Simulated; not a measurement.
# TiCo3: which magnetic order is lowest

Does TiCo3 prefer parallel or opposed moments?

Method: LDA; plane-wave spin-polarised DFT, collinear, default PAW files, self-consistent single point.

## Step 1: The structure

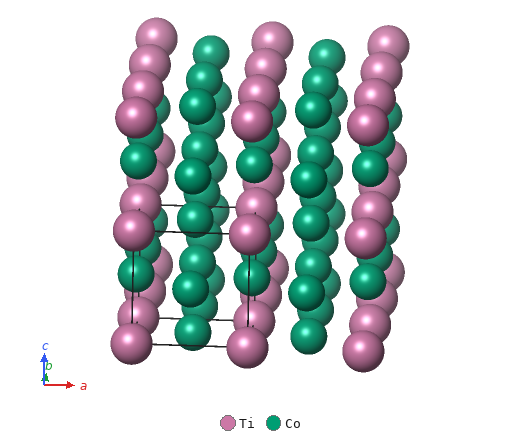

Start, viewed slightly off an axis; titanium pink, cobalt teal. 2×3×2 cells are drawn. Some periodic images of atoms are drawn too.

## Step 2: Order 1, typed as ferro +++

A self-consistent run from these starting moments shows which magnetic state they lead to.

All moments start parallel, the simplest order.

Input file input.yaml:

```yaml
crystal:
  lattice:
    - [3.571, 0.0, 0.0]
    - [0.0, 3.571, 0.0]
    - [0.0, 0.0, 3.571]
  atoms:
    - { symbol: Ti, position: [0.0, 0.0, 0.0] }
    - { symbol: Co, position: [0.0, 0.5, 0.5], spin: 2.0 }
    - { symbol: Co, position: [0.5, 0.0, 0.5], spin: 2.0 }
    - { symbol: Co, position: [0.5, 0.5, 0.0], spin: 2.0 }
magnetization:
  spin_polarized: true
kpoints:
  mp_grid: { grid: [12, 12, 12] }
hamiltonian:
  xc: lda
scf:
  occupations: { method: fermi_dirac, width: 0.15 }
  lower_state_search: "off"
checkpoint:
  write: ground.run
  compress: false
  write_wavefunctions: false
  write_every: 100000
```

Started as:

```sh
dft run input.yaml --threads 2 --pin off --max-ram 5120MiB --backend cpu --events-out ev --progress --plain --runs-dir out
```

Numbers of over 12 decimals in the logs are rounded to 6 here.

Output:

```text
Engine: dft, aarch64-unknown-linux-gnu
Pseudopotentials: kind: paw
Pseudopotential: Ti, paw, valence charge 12, recommended cutoff 420 eV (normal), Ti.paw
Pseudopotential: Co, paw, valence charge 17, recommended cutoff 420 eV (normal), Co.paw
Functional definition: SPW92
  exchange = slater_x
  correlation = pw_c
Crystal: 4 atoms, lattice volume = 45.538 Å³
Basis set: ecut = 420 eV, 895 PW (Γ)
Bands: 42, of which v1, the nominal top of the filled ones, is band 32 counted from 1 (31 counted from 0)
Symmetry: 48 space group operations
Space group: Pm-3m (ITA 221), of the structure as read, at distance tolerance 3.6e-5 Å
Magnetic group: BNS 221.92 (UNI 1594), of the structure as read, at distance tolerance 3.6e-5 Å
k-points: 84 of 1728
Non-local potential: Ti, projectors of the file, l = 0: 3, l = 1: 2, l = 2: 3, l = 3: 1
Non-local potential: Co, projectors of the file, l = 0: 3, l = 1: 2, l = 2: 3, l = 3: 1
PAW form: soft (Blöchl's): semilocal exchange-correlation on the pseudo side does not see the compensation charge
PAW frozen core: Ti, regenerated for the run's functional, and the local potential with it (the file was generated under x = pbe(κ = 0.804, μ = 0.219515), c = pbe(β = 0.066725))
PAW frozen core: Co, regenerated for the run's functional, and the local potential with it (the file was generated under x = pbe(κ = 0.804, μ = 0.219515), c = pbe(β = 0.066725))
PAW one-centre angular grid: Ti, 590 points (default); XC on 64 Gauss nodes
PAW one-centre angular grid: Co, 590 points (default); XC on 64 Gauss nodes
Initial density: superposition of atomic densities (chi_scale 0.1, normalization cell)
Starting moments: Σ|m| = 6 μB on 3 of 4 sites
Initial wavefunctions: pseudopotential atomic-orbital guess
Functional: x = slater, c = lda
SCF iter   1: F=—  HF=-17640.293260 eV  |F-HF|=—  |Δ(HF+E_count)|=         —  Δρ=9.38e-2 (↑9.38e-2 ↓9.13e-2)  dr2=3.97e0  dr2_m=2.93e0  M=2.838 μB ∫|m|=3.659 μB  β_m=0.30  ethr=3.10e-3  ⟨swp⟩=5.1  Hψ=21428  notcnv=0
preconditioner: auto → Kerker (q_TF=auto, 2.880 Å⁻¹)  [metal: Δε(μ)=0.008 eV  Ē_g=11.438 eV  σ=0.150 eV  W_gap=0.01  n_scr=18 (ndim 8)  ℏωp=33.5 eV  f_vac=0.000  D(μ)=3.96/eV (n_scr^D=56)]
spin=Collinear: Kerker preconditioning applied to the charge; magnetization (m = ρ↑ − ρ↓) channel mixes plain (no charge-response kernel on spin).
SCF iter   2: F=—  HF=-17639.958910 eV  |F-HF|=—  |Δ(HF+E_count)|=   3.34e-1  Δρ=7.91e-2 (↑7.91e-2 ↓4.60e-2)  dr2=9.85e-1  dr2_m=1.44e0  M=2.797 μB ∫|m|=3.753 μB  β_m=0.30  ethr=3.10e-3  ⟨swp⟩=2.0  Hψ=9755  notcnv=0  defer=38
SCF iter   3: F=—  HF=-17639.860472 eV  |F-HF|=—  |Δ(HF+E_count)|=   9.84e-2  Δρ=4.71e-2 (↑4.36e-2 ↓4.71e-2)  dr2=2.40e-1  dr2_m=8.21e-1  M=2.710 μB ∫|m|=3.687 μB  β_m=0.30  ethr=1.56e-3  ⟨swp⟩=2.2  Hψ=10987  notcnv=0  defer=38
SCF iter   4: F=—  HF=-17639.901747 eV  |F-HF|=—  |Δ(HF+E_count)|=   4.13e-2  Δρ=3.61e-2 (↑3.61e-2 ↓3.15e-2)  dr2=5.04e-2  dr2_m=4.61e-1  M=2.640 μB ∫|m|=3.679 μB  β_m=0.30  ethr=3.81e-4  ⟨swp⟩=2.1  Hψ=9775  notcnv=0  defer=8
SCF iter   5: F=—  HF=-17639.970025 eV  |F-HF|=—  |Δ(HF+E_count)|=   6.83e-2  Δρ=3.73e-2 (↑2.30e-2 ↓3.73e-2)  dr2=2.73e-1  dr2_m=3.46e-1  M=2.550 μB ∫|m|=3.507 μB  β_m=0.30  ethr=8.01e-5  ⟨swp⟩=2.2  Hψ=12207  notcnv=0  defer=8
SCF iter   6: F=—  HF=-17639.973439 eV  |F-HF|=—  |Δ(HF+E_count)|=   3.41e-3  Δρ=2.29e-2 (↑2.22e-2 ↓2.29e-2)  dr2=3.65e-3  dr2_m=2.12e-1  M=2.482 μB ∫|m|=3.482 μB  β_m=0.30  ethr=8.01e-5  ⟨swp⟩=2.0  Hψ=12135  notcnv=0  defer=8
SCF iter   7: F=—  HF=-17639.988568 eV  |F-HF|=—  |Δ(HF+E_count)|=   1.51e-2  Δρ=2.02e-2 (↑1.88e-2 ↓2.02e-2)  dr2=9.48e-4  dr2_m=1.58e-1  M=2.412 μB ∫|m|=3.391 μB  β_m=0.30  ethr=5.79e-6  ⟨swp⟩=1.5  Hψ=8013  notcnv=0  defer=6
Mixer restart at iter 7: flushing history
spin-set hold released at iteration 7 (site moments contracting): the magnetisation degrees of freedom join the quasi-Newton model from the next iteration; the mixer history was flushed
SCF iter   8: F=—  HF=-17639.999562 eV  |F-HF|=—  |Δ(HF+E_count)|=   1.10e-2  Δρ=1.73e-2 (↑1.68e-2 ↓1.73e-2)  dr2=3.57e-4  dr2_m=1.22e-1  M=2.346 μB ∫|m|=3.310 μB  β_m=0.33  ethr=1.50e-6  ⟨swp⟩=2.1  Hψ=9328  notcnv=0  defer=6
SCF iter   9: F=—  HF=-17640.024889 eV  |F-HF|=—  |Δ(HF+E_count)|=   2.53e-2  Δρ=1.32e-2 (↑8.80e-3 ↓1.32e-2)  dr2=9.48e-3  dr2_m=5.00e-2  M=2.106 μB ∫|m|=2.976 μB  β_m=0.63  ethr=5.66e-7  ⟨swp⟩=2.5  Hψ=13192  notcnv=0  defer=6
[...]
SCF iter  14: F=—  HF=-17640.061791 eV  |F-HF|=—  |Δ(HF+E_count)|=   2.73e-3  Δρ=1.16e-3 (↑1.03e-3 ↓1.16e-3)  dr2=7.97e-4  dr2_m=3.14e-4  M=0.627 μB ∫|m|=0.848 μB  β_m=0.92  ethr=3.38e-7  ⟨swp⟩=3.0  Hψ=14609  notcnv=0  defer=5
SCF iter  15: F=—  HF=-17640.062489 eV  |F-HF|=—  |Δ(HF+E_count)|=   6.98e-4  Δρ=9.30e-4 (↑8.12e-4 ↓9.30e-4)  dr2=3.82e-4  dr2_m=1.14e-4  M=0.428 μB ∫|m|=0.572 μB  β_m=0.96  ethr=3.38e-7  ⟨swp⟩=3.0  Hψ=14168  notcnv=0  defer=5
SCF iter  16: F=—  HF=-17640.063007 eV  |F-HF|=—  |Δ(HF+E_count)|=   5.18e-4  Δρ=1.44e-3 (↑1.44e-3 ↓1.10e-3)  dr2=2.26e-3  dr2_m=3.75e-5  M=0.235 μB ∫|m|=0.311 μB  β_m=0.98  ethr=3.38e-7  ⟨swp⟩=2.4  Hψ=11658  notcnv=0  defer=5  recentre
SCF iter  17: F=—  HF=-17640.062915 eV  |F-HF|=—  |Δ(HF+E_count)|=   9.17e-5  Δρ=6.83e-4 (↑3.62e-4 ↓6.83e-4)  dr2=2.05e-4  dr2_m=2.74e-5  M=0.220 μB ∫|m|=0.293 μB  β_m=0.80  ethr=3.38e-7  ⟨swp⟩=2.2  Hψ=12757  notcnv=0  defer=5
SCF iter  18: F=—  HF=-17640.062962 eV  |F-HF|=—  |Δ(HF+E_count)|=   4.74e-5  Δρ=3.92e-4 (↑1.73e-4 ↓3.92e-4)  dr2=8.08e-5  dr2_m=1.16e-5  M=0.150 μB ∫|m|=0.200 μB  β_m=0.90  ethr=3.25e-7  ⟨swp⟩=2.0  Hψ=10015  notcnv=0  defer=5
SCF iter  19: F=—  HF=-17640.063008 eV  |F-HF|=—  |Δ(HF+E_count)|=   4.53e-5  Δρ=1.92e-4 (↑1.60e-4 ↓1.92e-4)  dr2=1.90e-5  dr2_m=3.04e-6  M=0.068 μB ∫|m|=0.090 μB  β_m=0.95  ethr=1.28e-7  ⟨swp⟩=2.0  Hψ=11843  notcnv=0  defer=5
SCF iter  20: F=—  HF=-17640.063016 eV  |F-HF|=—  |Δ(HF+E_count)|=   8.02e-6  Δρ=4.47e-5 (↑3.86e-5 ↓4.47e-5)  dr2=6.73e-7  dr2_m=3.13e-7  M=-0.024 μB ∫|m|=0.032 μB  β_m=0.98  ethr=3.02e-8  ⟨swp⟩=2.9  Hψ=13784  notcnv=0  defer=5
SCF iter  21: F=—  HF=-17640.063017 eV  |F-HF|=—  |Δ(HF+E_count)|=   1.36e-6  Δρ=3.03e-5 (↑3.03e-5 ↓2.55e-5)  dr2=1.83e-7  dr2_m=3.99e-8  M=-0.009 μB ∫|m|=0.012 μB  β_m=0.99  ethr=1.07e-9  ⟨swp⟩=2.8  Hψ=13302  notcnv=0  defer=5
SCF iter  22: F=—  HF=-17640.063017 eV  |F-HF|=—  |Δ(HF+E_count)|=   1.14e-7  Δρ=1.97e-5 (↑1.72e-5 ↓1.97e-5)  dr2=3.48e-7  dr2_m=4.64e-9  M=-0.003 μB ∫|m|=0.004 μB  β_m=0.99  ethr=1.59e-10  ⟨swp⟩=3.0  Hψ=17675  notcnv=0
SCF iter  23: F=-17640.063017 eV  HF=-17640.063017 eV  |F-HF|=3.21e-9  |Δ(HF+E_count)|=   1.33e-8  Δρ=1.54e-6 (↑1.54e-6 ↓1.46e-6)  dr2=3.28e-9  dr2_m=2.23e-11  M=-0.000 μB ∫|m|=0.000 μB  ethr=1.59e-10  ⟨swp⟩=1.0  Hψ=18719  notcnv=0
WARN: the starting moments were not kept: the SCF closed with an absolute magnetisation of 6.9e-5 μB, where they sum to 6 μB in size (3 sites). That is at most 0.1 of that sum. Measured as dr2_m measures the in/out step, that magnetisation stands 3.2e-9 eV from none, at or under the dr2_threshold of 1.0e-7 eV: it is no larger than a step whose dr2_m would equal this threshold. The system may hold no moment; this SCF  [...]
SCF 1 converged in 23 iterations: F = -17640.063017 eV  dr2 = 3.28e-9
  greatest PAW one-centre occupation: 1.001 electrons in one spin orbital (limit 2), on the Co atom at site 3 (counted from 0), in its partial waves of l = 1
SCF converged after 23 iterations
Magnetization: -0.0000 μB (31.5000 up, 31.5000 down)
Absolute magnetization: 0.0001 μB (∫|ρ↑−ρ↓|, with the PAW one-centre terms)
Spin contamination: 0.0000 ħ² per cell (⟨S²⟩ above its minimum at these occupations)
Per-site moments (μB) at R_I (Å): [(6.619171482904162e-6, 1.041595), (-1.9788730976132818e-5, 1.041595), (-1.9788730976208895e-5, 1.041595), (-1.978873097633199e-5, 1.041595)]
Free energy (F): -17640.063017 eV
Harris-Foulkes:  -17640.063017 eV  (|F-HF|=3.21e-9)
Internal energy: -17639.644986 eV  (E = F + TS)
E sigma→0 (E₀):  -17639.854001 eV
Entropy (-TS):   -0.418032 eV (-104.508 meV/atom)
Fermi energy:    17.931414 eV
--- Per-component energies (eV) ---
  E_band       = -841.199863
  E_kinetic    = 1645.365978
  E_local      = -9478.990201  (includes V_loc(G=0)·N_el)
  E_nonlocal   = 1385.109199
  E_hartree    = 3993.530446
  E_xc         = -573.065891
  E_vxc        = -740.143571  (∫ρ·V_xc dr)
  E_paw        = -5355.613808  (= ΣΔE_a)
  E_vpaw       = -1639.607347  (= ΣTr[D̂ρ^β])
  E_aug_tail   = 0.000189  (compensation charges beyond the density's cutoff)
  E_ewald      = -9257.561599
  E_core_change = 1.580702  (= ΣΔE_core)
  E_smearing   = -0.418032  (= −TS)
  E_closure    = -0.000000  (closes the sum)
  Σ components = -17640.063017   (vs F -17640.063017, Δ=0.00e0)
```

Run time: 15 s. Hardware: 2 threads of Arm Neoverse V2, shared host; peak memory 0.46 GiB.

Reading the cycles: dr2 is the Hartree energy of the density residual (eV), the measure of convergence; HF is the Harris–Foulkes estimate of the energy, which meets the free energy F at convergence.

The site moment vanishes on all atoms.

The run ends non-magnetic by the rule used here (no moment over 0.15 μB; the largest is 0.000).

## Step 3: Start 2: antiferro q=(1/2,1/2,1/2) +−+−+−

Wavevectors q are in fractions of the reciprocal vectors of the first cell as typed.

Now an order with opposed moments, at the same cutoff and smearing.

The cell is doubled to 8 atoms to hold this order.

input.yaml, the sections that differ from step 2:

```yaml
crystal:
  lattice:
    - [7.142, 0.0, 0.0]
    - [3.571, 3.571, 0.0]
    - [3.571, 0.0, 3.571]
  atoms:
    - { symbol: Ti, position: [0.0, 0.0, 0.0] }
    - { symbol: Ti, position: [0.5, 0.0, 0.0] }
    - { symbol: Co, position: [0.5, 0.5, 0.5], spin: 2.0 }
    - { symbol: Co, position: [0.0, 0.5, 0.5], spin: -2.0 }
    - { symbol: Co, position: [0.0, 0.0, 0.5], spin: 2.0 }
    - { symbol: Co, position: [0.5, 0.0, 0.5], spin: -2.0 }
    - { symbol: Co, position: [0.0, 0.5, 0.0], spin: 2.0 }
    - { symbol: Co, position: [0.5, 0.5, 0.0], spin: -2.0 }
kpoints:
  mp_grid: { grid: [6, 12, 12] }
# magnetization, hamiltonian, scf, checkpoint: as in step 2
```

Output:

```text
band count auto-derived: 84 (N_el = 126.0; filled up to band 63; 83 by the electrons, moments and atoms)
[...]
Crystal: 8 atoms, lattice volume = 91.075 Å³
Basis set: ecut = 420 eV, 1807 PW (Γ)
Bands: 84, of which v1, the nominal top of the filled ones, is band 63 counted from 1 (62 counted from 0)
Symmetry: 12 space group operations
[...]
k-points: 98 of 864
[...]
Starting moments: Σ|m| = 12 μB on 6 of 8 sites
Starting magnetic order: antiferromagnet; a translation exchanges its spin sublattices: spin-degenerate at every k-point
[...]
SCF iter   1: F=—  HF=-35280.203442 eV  |F-HF|=—  |Δ(HF+E_count)|=         —  Δρ=9.50e-2 (↑9.50e-2 ↓9.50e-2)  dr2=7.16e0  dr2_m=6.23e0  M=0.000 μB ∫|m|=6.693 μB  β_m=0.30  ethr=3.10e-3  ⟨swp⟩=4.3  Hψ=24203  notcnv=0  defer=156
[...]
SCF iter  21: F=-35280.126035 eV  HF=-35280.126035 eV  |F-HF|=8.00e-11  |Δ(HF+E_count)|=  1.89e-10  Δρ=2.12e-7 (↑2.12e-7 ↓2.12e-7)  dr2=8.19e-11  dr2_m=1.31e-11  M=0.000 μB ∫|m|=0.000 μB  ethr=5.80e-12  ⟨swp⟩=1.0  Hψ=16617  notcnv=0
[...]
SCF 1 converged in 21 iterations: F = -35280.126035 eV  dr2 = 8.19e-11
[...]
SCF converged after 21 iterations
Magnetization: 0.0000 μB (63.0000 up, 63.0000 down)
Absolute magnetization: 0.0000 μB (∫|ρ↑−ρ↓|, with the PAW one-centre terms)
[...]
Per-site moments (μB) at R_I (Å): [(-4.259279395203325e-8, 1.041595), (4.259279395203325e-8, 1.041595), (2.479647759571107e-6, 1.041595), (-2.479647759571107e-6, 1.041595), (2.4796477598186913e-6, 1.041595), (-2.4796477598186913e-6, 1.041595), (2.4796477598105725e-6, 1.041595), (-2.4796477598105725e-6, 1.041595)]
Free energy (F): -35280.126035 eV
[...]
Internal energy: -35279.289972 eV  (E = F + TS)
E sigma→0 (E₀):  -35279.708003 eV
Entropy (-TS):   -0.836064 eV (-104.508 meV/atom)
Fermi energy:    17.931403 eV
[...]
```

Wall time 40 s (2 threads); peak memory 1 GiB; 79 s of CPU time.

The site moment vanishes on all atoms.

The run ends non-magnetic by the rule used here (no moment over 0.15 μB; the largest is 0.000).

## Step 4: Results

```json
{"lowest state found": "non-magnetic", "starts that kept a moment": "0 of 2"}
```

What this shows: None of the 2 starts keeps a moment, so these runs find no magnetism at this level; orders in larger cells may still exist. The runs' energies spread over under 0.001 meV an atom.

To bear in mind: Only free energies at a smearing of 0.15 eV are compared; with states at the Fermi level the differences shift at zero width. Only 1 distinct end states were reached, which is no proof of the ground state: further patterns and wavevectors are not in the ranking. The cell is a database entry; whether it is the phase that this substance takes at low temperature was not checked, so the results belong to this structure alone. The program's own search for lower states was off in the run that this rests on.

[Logs and program files are shortened in this print: banners, set-up blocks, solver, clock and traceback lines can be left out without a mark of their own.]

[Logs are printed without paths, hosts, clocks, repeated set-up lines and the standing remarks that a program may print on its own settings, such as how far it seeks lower states.]

[Hosts, paths, dates, database ids (printed as entryN), source tags and the programs' standing remarks are cut or masked in the printed files.]

[Where a cell is said to come from a database of computed structures, the database is the Materials Project.]
